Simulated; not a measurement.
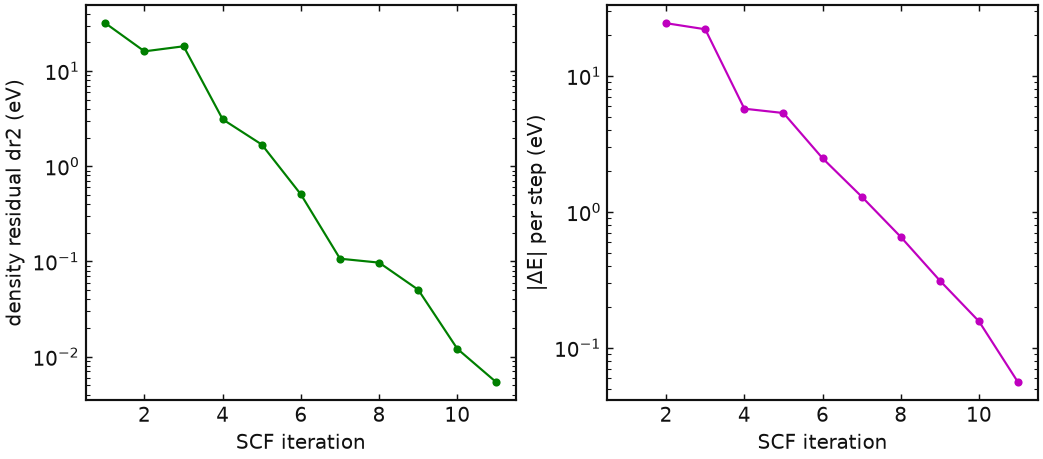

The plot shows the SCF iterations of a calculation: density residual dr2, step-to-step change of the Harris–Foulkes energy. dr2 is the charge part; the magnetisation has a residual of its own.

System: LaGd₃Mg₂Ni₄ (20 atoms in the cell).
Method: DFT PBE, scalar-relativistic, plane waves, PAW; cutoff 420 eV, 4×4×4 k-mesh, Gaussian smearing of 0.05 eV, collinear spins.

**Did the calculation converge?**

It was still iterating, at step 11, when the time limit ended it. The residual is still falling at the last step (down to 5 × 10⁻³).

The PBE cell relaxation behind this (20 atoms in its input) was stopped at its time limit after 2.1 min of wall time on 8 threads of Arm Neoverse V2, with a peak memory of 6.4 GiB. The host was shared, and the program was a development build.
